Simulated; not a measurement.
# EuMg2Sb2: parallel and opposed starts

Aim: find out whether EuMg2Sb2 carries moments, and which collinear order costs least.

Calculated with an electronic-structure code; PBE with U = 6 eV on Eu f; plane-wave spin-polarised DFT, collinear, PAW, self-consistent single point; PAW set soft_1.

The experiments to compare with:

For EuMg2Sb2, trigonal CaAl2Si2-type (flux-grown single crystal, 1.8 K), “A-type antiferromagnetic order in semiconducting EuMg2Sb2 single crystals” (2022, arxiv:2204.05261) gives, by isothermal magnetization up to 5.5 T: moment (saturation moment per Eu, both field directions) 7 ± 0.5 μB [field-induced saturation moment above the critical fields, not the zero-field ordered …].

Report form: the programs' logs are mostly left out.

## 1. The starting structure

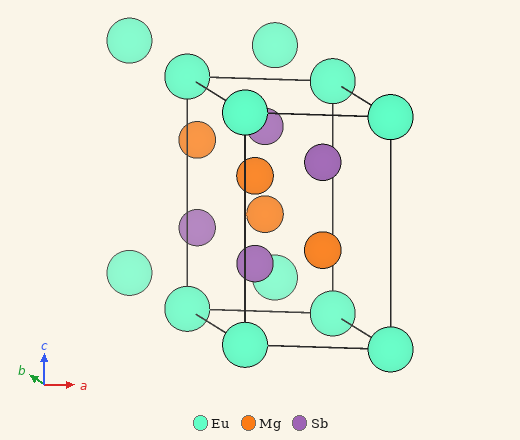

The cell as given, slightly off an axis (europium green, magnesium orange, antimony purple). 1×2×1 cells are drawn. Some periodic images of atoms are drawn too.

## 2. Run 1 (ferro +)

The first start has every moment pointing the same way.

input.yaml reads:

```yaml
crystal:
  lattice:
    - [4.695, 0.0, 0.0]
    - [-2.3475, 4.0659892708, 0.0]
    - [0.0, 0.0, 7.724]
  atoms:
    - { symbol: Eu, position: [0.0, 0.0, 0.0], spin: 7.0 }
    - { symbol: Mg, position: [0.3333333333, 0.6666666667, 0.6308] }
    - { symbol: Mg, position: [0.6666666667, 0.3333333333, 0.3692] }
    - { symbol: Sb, position: [0.6666666667, 0.3333333333, 0.7471] }
    - { symbol: Sb, position: [0.3333333333, 0.6666666667, 0.2529] }
magnetization:
  spin_polarized: true
kpoints:
  mp_grid: { grid: [8, 8, 4] }
hamiltonian:
  xc: pbe
  hubbard:
    sites: [{ species: Eu, l: f, u_eff: 6.0 }]
    projectors: ortho-atomic
  pseudopotentials: { kind: paw, paw: { folder: soft_1 } }
scf:
  occupations: { method: fermi_dirac, width: 0.05 }
  lower_state_search: "off"
checkpoint:
  write: ground.run
  compress: false
  write_wavefunctions: false
  write_every: 100000
```

Launch:

```sh
$ dft run input.yaml --threads 4 --pin off --max-ram 8192MiB --backend cpu --events-out ev --progress --plain --runs-dir out
```

Wall time 17 s (4 threads of Intel Xeon Platinum 8259CL at 2.50GHz (Skylake/Cascade Lake), shared host); peak memory 0.79 GiB.

Site moment by atom:

```tsv
atom	site moment (μB)
Eu1	6.95
Mg2	-0.01
Mg3	-0.01
Sb4	-0.02
Sb5	-0.02
```

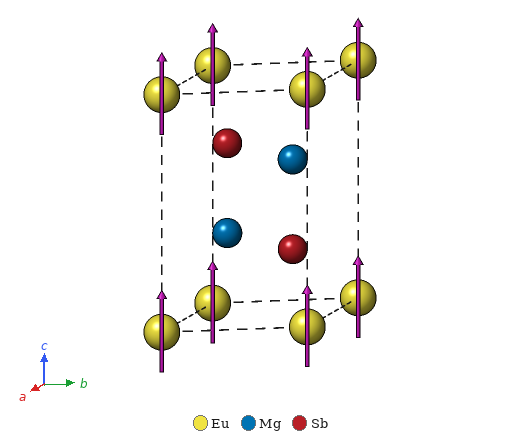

Site moment as arrows, the longest 6.95 μB. Up and down stand for the sign. Arrows give size and sign along the axis of quantisation, drawn up and down the page. Some periodic images of atoms are drawn too.

The run ends ferromagnetic, with moments up to 6.95 μB.

## 3. Order 2, typed as antiferro q=(0,1/2,0) +−

Wavevectors q are in fractions of the reciprocal vectors of the first cell as typed.

Opposed moments come next; the k mesh has the same density, so that energies compare.

The cell is doubled to 10 atoms to hold this order.

input.yaml, the sections that differ from step 2:

```yaml
crystal:
  lattice:
    - [4.695, 0.0, 0.0]
    - [-4.695, 8.1319785416, 0.0]
    - [0.0, 0.0, 7.724]
  atoms:
    - { symbol: Eu, position: [0.0, 0.0, 0.0], spin: 7.0 }
    - { symbol: Eu, position: [0.0, 0.5, 0.0], spin: -7.0 }
    - { symbol: Mg, position: [0.3333333333, 0.3333333334, 0.6308] }
    - { symbol: Mg, position: [0.3333333333, 0.8333333333, 0.6308] }
    - { symbol: Mg, position: [0.6666666667, 0.1666666666, 0.3692] }
    - { symbol: Mg, position: [0.6666666667, 0.6666666666, 0.3692] }
    - { symbol: Sb, position: [0.6666666667, 0.1666666666, 0.7471] }
    - { symbol: Sb, position: [0.6666666667, 0.6666666666, 0.7471] }
    - { symbol: Sb, position: [0.3333333333, 0.3333333334, 0.2529] }
    - { symbol: Sb, position: [0.3333333333, 0.8333333333, 0.2529] }
kpoints:
  mp_grid: { grid: [8, 4, 4] }
# magnetization, hamiltonian, scf, checkpoint: as in step 2
```

It took 64 s on 4 threads; peak memory 2.3 GiB.

Site moment by atom:

```tsv
atom	site moment (μB)
Eu1	6.95
Eu2	-6.95
Mg3	0.00
Mg4	0.00
Mg5	0.00
Mg6	0.00
Sb7	0.00
Sb8	0.00
Sb9	0.00
Sb10	0.00
```

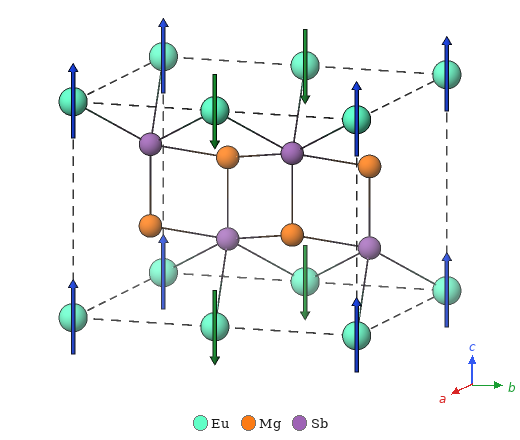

Site moment as arrows, the longest 6.95 μB. Up and down stand for the sign. Arrows give size and sign along the axis of quantisation, drawn up and down the page. The two directions have two colours. Bonds to atoms that aren't drawn are left out. Some periodic images of atoms are drawn too.

The run ends antiferromagnetic, with moments up to 6.95 μB.

## 4. Energies of the orders

Lowest of the starts tried; no proof of the ground state. Ranking, by row:

```tsv
typed order	final state	order kept	energy over the lowest (meV an atom)	energy (meV a magnetic atom)	largest moment (μB)	net moment (μB a cell)	atoms
ferro +	ferromagnetic	yes	0	0	6.95	7	5
antiferro q=(0,1/2,0) +-	antiferromagnetic	yes	0.029	0.144	6.953	0	10
```

## 5. What came out

```
lowest state found                : ferromagnetic (typed ferro +)
largest site moment in that state : 6.95 μB
net moment a cell in that state   : 7 μB
next state                        : antiferromagnetic, 0.144 meV a magnetic atom higher
```

Of the runs that finished, the ferromagnetic state from the start «ferro +» lies lowest, with moments up to 6.95 μB, 0.14 meV a magnetic atom below the next, an antiferromagnetic state. The two lowest states lie so close that the mesh, the functional or spin–orbit coupling could swap them. The moments on Eu change by no more than 1 % between the orders, so they keep their size.

Caveats: Only 2 distinct collinear end states were compared; further patterns, canted and longer-period orders are not in the ranking. Computed site moments are spin alone, and a bulk measurement is set against the net moment of the parallel state; measured ones hold the orbital part as well. The cell is a database entry; whether it is the phase that this substance takes at low temperature was not checked, so the results belong to this structure alone. The program's own search for lower states was off in the run that this rests on. The 4f shell is half filled, so it carries no orbital moment to first order.

Computed beside measured:

| quantity | measured | PBE with U = 6 eV on Eu f |
| --- | --- | --- |
| moment (net of the parallel state, a Eu) (μB) | 7 | 7.00 (+0.0 %) |

Measured values from arxiv:2204.05261 (2022).

Verdict: The moment matches within 0.05 %. No cell relaxation is part of this session.

[Logs and program files are shortened in this print: banners, set-up blocks, solver, clock and traceback lines can be left out without a mark of their own.]

[Logs are printed without paths, hosts, clocks, repeated set-up lines and the standing remarks that a program may print on its own settings, such as how far it seeks lower states.]

[Hosts, paths, dates, database ids (printed as entryN), source tags and the programs' standing remarks are cut or masked in the printed files.]

[Where a cell is said to come from a database of computed structures, the database is the Materials Project.]
